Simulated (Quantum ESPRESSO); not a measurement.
# MnPd: a ladder in cutoff, mesh and threshold together, part 2 of 2

Wanted: the cheapest choice of cutoff, mesh and threshold together that holds the magnetic results of MnPd.

Quantum ESPRESSO 7.5; PBEsol; plane waves with GBRV 1.5 PBEsol potentials, no spin-orbit coupling (settings of the first rung).

So far, largest spin moment in the atom's sphere (μB): step 2 (rung 1, start ferro +) 3.87; step 3 (rung 1, start antiferro q=(0,1/2,0) +-) 3.85; step 4 (rung 2, start ferro +) 3.86; step 5 (rung 2, start antiferro q=(0,1/2,0) +-) 3.82; step 6 (rung 3, start ferro +) 3.86.

## 7. Rung 3, start antiferro q=(0,1/2,0) +-

pw.in reads:

```
&CONTROL
  calculation = 'scf'
  prefix = 'pwscf'
  outdir = './tmp'
  pseudo_dir = './pseudo'
  disk_io = 'nowf'
/
&SYSTEM
  ibrav = 0
  nat = 4
  ntyp = 3
  ecutwfc = 40
  ecutrho = 280
  nbnd = 41
  occupations = 'smearing'
  smearing = 'fd'
  degauss = 0.00999582
  nspin = 2
  starting_magnetization(1) = 0.2333
  starting_magnetization(2) = -0.2333
  starting_magnetization(3) = 0
/
&ELECTRONS
  conv_thr = 8d-09
  electron_maxstep = 150
  mixing_beta = 0.3
/
ATOMIC_SPECIES
Mn1    54.9380 mn_pbesol_v1.5.uspp.F.UPF
Mn2    54.9380 mn_pbesol_v1.5.uspp.F.UPF
Pd    106.4200 pd_pbesol_v1.4.uspp.F.UPF
CELL_PARAMETERS bohr
   5.4367420605    0.0000000000    0.0000000000
   0.0000000000   10.8734841211    0.0000000000
   0.0000000000    0.0000000000    6.7746681568
ATOMIC_POSITIONS crystal
Mn1     0.0000000000    0.0000000000    0.0000000000
Mn2     0.0000000000    0.5000000000    0.0000000000
Pd      0.5000000000    0.2500000000    0.5000000000
Pd      0.5000000000    0.7500000000    0.5000000000
K_POINTS automatic
10 5 10 0 0 0
```

Run with:

```
$ OMP_NUM_THREADS=1 mpirun -n 2 pw.x -nk 2 -in pw.in > pw.out
```

The log of the run:

```text
     [... lines left out ...]
Program PWSCF v.7.5 starts
     [... lines left out ...]
     number of atoms/cell      =            4
     [... lines left out ...]
     number of electrons       =        62.00
     number of Kohn-Sham states=           41
     kinetic-energy cutoff     =      40.0000  Ry
     charge density cutoff     =     280.0000  Ry
     scf convergence threshold =      8.0E-09
     [... lines left out ...]
      8 Sym. Ops., with inversion, found
     [... lines left out ...]
     number of k points=   108  Fermi-Dirac smearing, width (Ry)=  0.0100
     [... lines left out ...]
     iteration # 14     ecut=    40.00 Ry     beta= 0.30
     [... lines left out ...]
     Magnetic moment per site  (integrated on atomic sphere of radius R)
     atom   1 (R=0.389)  charge= 13.5397  magn=  3.8266
     atom   2 (R=0.389)  charge= 13.5397  magn= -3.8266
     atom   3 (R=0.389)  charge= 14.3791  magn=  0.0000
     atom   4 (R=0.389)  charge= 14.3791  magn=  0.0000
     [... lines left out ...]
     the Fermi energy is    16.6658 ev
!    total energy              =    -819.48455797 Ry
     estimated scf accuracy    <          1.3E-09 Ry
     smearing contrib. (-TS)   =      -0.00837507 Ry
     [... lines left out ...]
     total magnetization       =    -0.00 Bohr mag/cell
     absolute magnetization    =     8.21 Bohr mag/cell
     convergence has been achieved in  14 iterations
```

Elapsed: 1.8 min, on 2 MPI ranks of Intel Xeon 6975P-C (Granite Rapids), shared host; peak memory 0.48 GiB; 3.6 min of CPU time.

Read from the output:

| Quantity | Value |
| --- | --- |
| magnetization | 0 μB |
| final state | antiferromagnetic |
| largest moment | 3.827 μB |

## 8. Rung 4, start ferro +

pw.in reads:

```
&CONTROL
  calculation = 'scf'
  prefix = 'pwscf'
  outdir = './tmp'
  pseudo_dir = './pseudo'
  disk_io = 'nowf'
/
&SYSTEM
  ibrav = 0
  nat = 2
  ntyp = 2
  ecutwfc = 52
  ecutrho = 364
  nbnd = 24
  occupations = 'smearing'
  smearing = 'fd'
  degauss = 0.00999582
  nspin = 2
  starting_magnetization(1) = 0.2333
  starting_magnetization(2) = 0
/
&ELECTRONS
  conv_thr = 2d-10
  electron_maxstep = 150
  mixing_beta = 0.3
/
ATOMIC_SPECIES
Mn     54.9380 mn_pbesol_v1.5.uspp.F.UPF
Pd    106.4200 pd_pbesol_v1.4.uspp.F.UPF
CELL_PARAMETERS bohr
   5.4367420605    0.0000000000    0.0000000000
   0.0000000000    5.4367420605    0.0000000000
   0.0000000000    0.0000000000    6.7746681568
ATOMIC_POSITIONS crystal
Mn      0.0000000000    0.0000000000    0.0000000000
Pd      0.5000000000    0.5000000000    0.5000000000
K_POINTS automatic
12 12 12 0 0 0
```

The log of the run:

```text
     [... lines left out ...]
Program PWSCF v.7.5 starts
     [... lines left out ...]
     number of atoms/cell      =            2
     [... lines left out ...]
     number of electrons       =        31.00
     number of Kohn-Sham states=           24
     kinetic-energy cutoff     =      52.0000  Ry
     charge density cutoff     =     364.0000  Ry
     scf convergence threshold =      2.0E-10
     [... lines left out ...]
     16 Sym. Ops., with inversion, found
     [... lines left out ...]
     number of k points=   196  Fermi-Dirac smearing, width (Ry)=  0.0100
     [... lines left out ...]
     iteration # 15     ecut=    52.00 Ry     beta= 0.30
     [... lines left out ...]
     Magnetic moment per site  (integrated on atomic sphere of radius R)
     atom   1 (R=0.389)  charge= 13.5419  magn=  3.8696
     atom   2 (R=0.389)  charge= 14.3827  magn=  0.3527
     [... lines left out ...]
     the Fermi energy is    16.6978 ev
!    total energy              =    -409.73461083 Ry
     estimated scf accuracy    <          6.2E-12 Ry
     smearing contrib. (-TS)   =      -0.00467796 Ry
     [... lines left out ...]
     total magnetization       =     4.35 Bohr mag/cell
     absolute magnetization    =     4.42 Bohr mag/cell
     convergence has been achieved in  15 iterations
```

It took 52 s on 2 MPI ranks; peak memory 0.39 GiB; 1.7 min of CPU time.

This step gave:

* magnetization: 4.347 μB
* final state: ferromagnetic
* largest moment: 3.870 μB

## 9. Rung 4, start antiferro q=(0,1/2,0) +-

pw.in reads:

```
&CONTROL
  calculation = 'scf'
  prefix = 'pwscf'
  outdir = './tmp'
  pseudo_dir = './pseudo'
  disk_io = 'nowf'
/
&SYSTEM
  ibrav = 0
  nat = 4
  ntyp = 3
  ecutwfc = 52
  ecutrho = 364
  nbnd = 41
  occupations = 'smearing'
  smearing = 'fd'
  degauss = 0.00999582
  nspin = 2
  starting_magnetization(1) = 0.2333
  starting_magnetization(2) = -0.2333
  starting_magnetization(3) = 0
/
&ELECTRONS
  conv_thr = 4d-10
  electron_maxstep = 150
  mixing_beta = 0.3
/
ATOMIC_SPECIES
Mn1    54.9380 mn_pbesol_v1.5.uspp.F.UPF
Mn2    54.9380 mn_pbesol_v1.5.uspp.F.UPF
Pd    106.4200 pd_pbesol_v1.4.uspp.F.UPF
CELL_PARAMETERS bohr
   5.4367420605    0.0000000000    0.0000000000
   0.0000000000   10.8734841211    0.0000000000
   0.0000000000    0.0000000000    6.7746681568
ATOMIC_POSITIONS crystal
Mn1     0.0000000000    0.0000000000    0.0000000000
Mn2     0.0000000000    0.5000000000    0.0000000000
Pd      0.5000000000    0.2500000000    0.5000000000
Pd      0.5000000000    0.7500000000    0.5000000000
K_POINTS automatic
12 6 12 0 0 0
```

The log of the run:

```text
     [... lines left out ...]
Program PWSCF v.7.5 starts
     [... lines left out ...]
     number of atoms/cell      =            4
     [... lines left out ...]
     number of electrons       =        62.00
     number of Kohn-Sham states=           41
     kinetic-energy cutoff     =      52.0000  Ry
     charge density cutoff     =     364.0000  Ry
     scf convergence threshold =      4.0E-10
     [... lines left out ...]
      8 Sym. Ops., with inversion, found
     [... lines left out ...]
     number of k points=   196  Fermi-Dirac smearing, width (Ry)=  0.0100
     [... lines left out ...]
     iteration # 15     ecut=    52.00 Ry     beta= 0.30
     [... lines left out ...]
     Magnetic moment per site  (integrated on atomic sphere of radius R)
     atom   1 (R=0.389)  charge= 13.5401  magn=  3.8288
     atom   2 (R=0.389)  charge= 13.5401  magn= -3.8288
     atom   3 (R=0.389)  charge= 14.3799  magn=  0.0000
     atom   4 (R=0.389)  charge= 14.3799  magn=  0.0000
     [... lines left out ...]
     the Fermi energy is    16.6606 ev
!    total energy              =    -819.48710374 Ry
     estimated scf accuracy    <          3.2E-10 Ry
     smearing contrib. (-TS)   =      -0.00821183 Ry
     [... lines left out ...]
     total magnetization       =    -0.00 Bohr mag/cell
     absolute magnetization    =     8.21 Bohr mag/cell
     convergence has been achieved in  15 iterations
```

Run time: 3.5 min. Hardware: 2 MPI ranks; peak memory 0.94 GiB; 7 min of CPU time.

Read from the output:

- magnetization: 0 μB
- final state: antiferromagnetic
- largest moment: 3.829 μB

## 10. An input with a fault

One input was spoiled on purpose, to see how the program answers.

pw.in reads:

```
&CONTROL
  calculation = 'scf'
  prefix = 'pwscf'
  outdir = './tmp'
  pseudo_dir = './pseudo'
  disk_io = 'nowf'
/
&SYSTEM
  ibrav = 0
  nat = 2
  ntyp = 2
  ecutwfc = 40
  ecutrho = 280
  nbnd = 24
  occupations = 'fixed'
  nspin = 2
  starting_magnetization(1) = 0.2333
  starting_magnetization(2) = 0
/
&ELECTRONS
  conv_thr = 4d-09
  electron_maxstep = 100
  mixing_beta = 0.3
/
ATOMIC_SPECIES
Mn     54.9380 mn_pbesol_v1.5.uspp.F.UPF
Pd    106.4200 pd_pbesol_v1.4.uspp.F.UPF
CELL_PARAMETERS angstrom
   2.8770000000    0.0000000000    0.0000000000
   0.0000000000    2.8770000000    0.0000000000
   0.0000000000    0.0000000000    3.5850000000
ATOMIC_POSITIONS crystal
Mn      0.0000000000    0.0000000000    0.0000000000
Pd      0.5000000000    0.5000000000    0.5000000000
K_POINTS automatic
12 12 12 0 0 0
```

The log of the run:

```text
     [... lines left out ...]
Program PWSCF v.7.5 starts
     Error in routine iosys (1):
     fixed occupations and lsda need tot_magnetization
 %%%%%%%%%%%%%%%%%%%%%%%%%%%%%%%%%%%%%%%%%%%%%%%%%%%%%%%%%%%%%%%%%%%%%%%%%%%%%%
     stopping ...
```

It took 0.9 s on 2 MPI ranks; peak memory 0.05 GiB.

The program refused the input before any cycle.

The program's message: “iosys (1): fixed occupations and lsda need tot_magnetization”

The fault put into the input: fixed occupations for a magnet without a total moment.

## 11. Side by side

Ladder, by row:

```
rung  cutoff (eV)      mesh  state from the first start  state from the second start  second less first (meV a seeded atom)  moment, first (μB)  moment, second (μB)  CPU time (s)
   1          299     4x4x4               ferromagnetic            antiferromagnetic                                 -114.2               3.873                3.845         23.62
   2          408     6x6x6               ferromagnetic            antiferromagnetic                                 -134.2               3.859                3.818         42.64
   3          544  10x10x10               ferromagnetic            antiferromagnetic                                 -120.8               3.863                3.827         279.4
   4          707  12x12x12               ferromagnetic            antiferromagnetic                                 -121.6                3.87                3.829         523.8
```

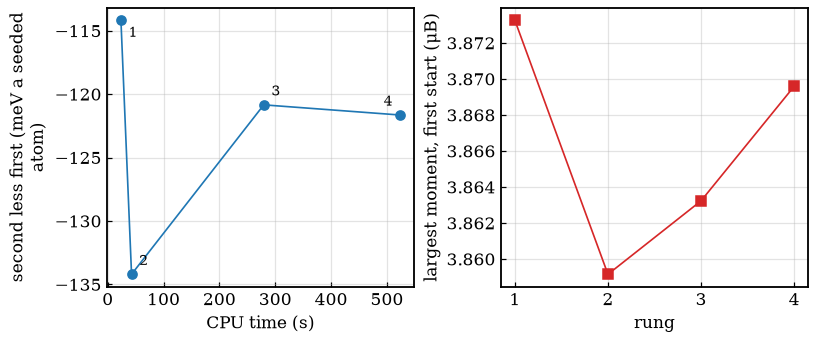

Result against cost, rungs numbered as in the table, and the moment by rung.

## 12. What came out

```
range of the largest moment, first start             : 3.86 to 3.87 μB; second start 3.82 to 3.85 μB
range of CPU time                                    : 24 s to 8.7 min
range of the energy difference                       : -134 to -114 meV a seeded atom
first rung that agrees with the last (margins below) : 3
```

What this shows: From rung 3 on the states are those of the last rung, the moments stay within 0.05 μB of it and the difference within 6.1 meV; rung 3 took 53 % of its CPU time. Energies are free energies at an electronic temperature of 1580 K, which lowers moments and differences where the moments are itinerant.

[Logs and program files are shortened in this print: banners, set-up blocks, solver, clock and traceback lines can be left out without a mark of their own.]

[Logs are printed without paths, hosts, clocks, repeated set-up lines and the standing remarks that a program may print on its own settings, such as how far it seeks lower states.]

[Hosts, paths, dates, database ids (printed as entryN), source tags and the programs' standing remarks are cut or masked in the printed files.]

[Where a cell is said to come from a database of computed structures, the database is the Materials Project.]
